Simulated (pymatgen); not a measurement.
# X-ray and neutron powder patterns of VCl₂O

VCl₂O in the orthorhombic space group Immm; a = 3.518 Å, b = 3.642 Å and c = 13.089 Å (computed by DFT). Both patterns were computed from this one structure by kinematic theory, for Cu Kα radiation (1.5418 Å) and neutrons of 1.494 Å (nuclear scattering alone). The axis d doesn’t depend on the wavelength, so lines of the same planes stand at the same place.

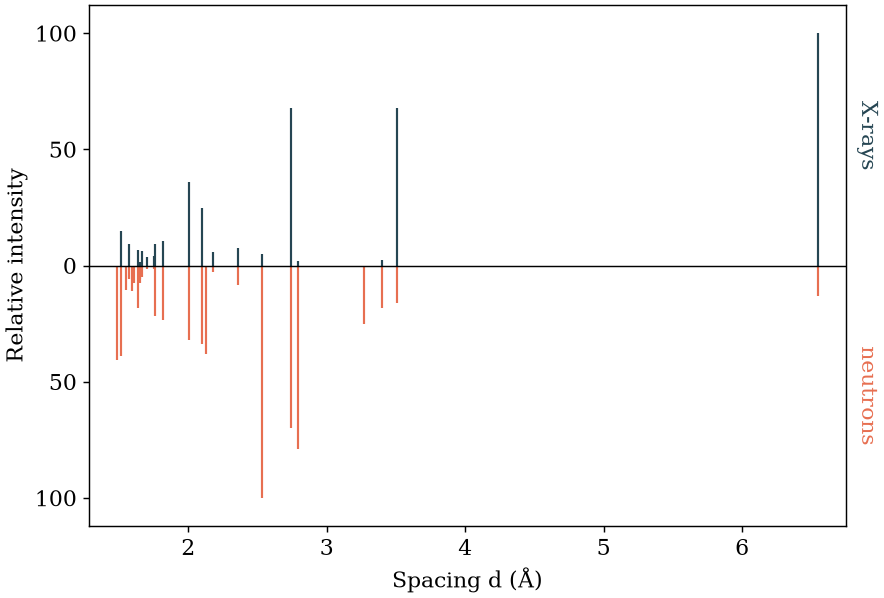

In the range that both cover, (002) (d = 6.545 Å) is the strongest line with X-rays and (110) (d = 2.530 Å) with neutrons. (110) goes from 5 % with X-rays to 100 % with neutrons. (002) goes from 100 % with X-rays to 13 % with neutrons. X-rays scatter from electrons, so V with 23 of them outweighs O with 8, and the atoms' scattering falls off towards small d. Neutrons scatter from nuclei, without such a fall-off, and with scattering lengths that have nothing to do with the number of electrons: −0.4 fm for V, 9.6 fm for Cl and 5.8 fm for O. The negative sign of V means a phase opposite to that of the other nuclei. The X-ray pattern was computed with B factors of 0.9 to 1.0 Å², the neutron pattern with B factors of 1.1 to 1.4 Å². Both patterns are scaled to their strongest line in the range shown; lines under about 1 % are missing. Whether VCl₂O takes this structure at room conditions isn't tested here.

Measured cost of the runs behind these results (pymatgen, VCl2O), all on 1 thread of Arm Neoverse V1, shared host:

| run | wall time |
| --- | --- |
| X-ray powder pattern | 1.5 s |
| neutron powder pattern | 1.5 s |
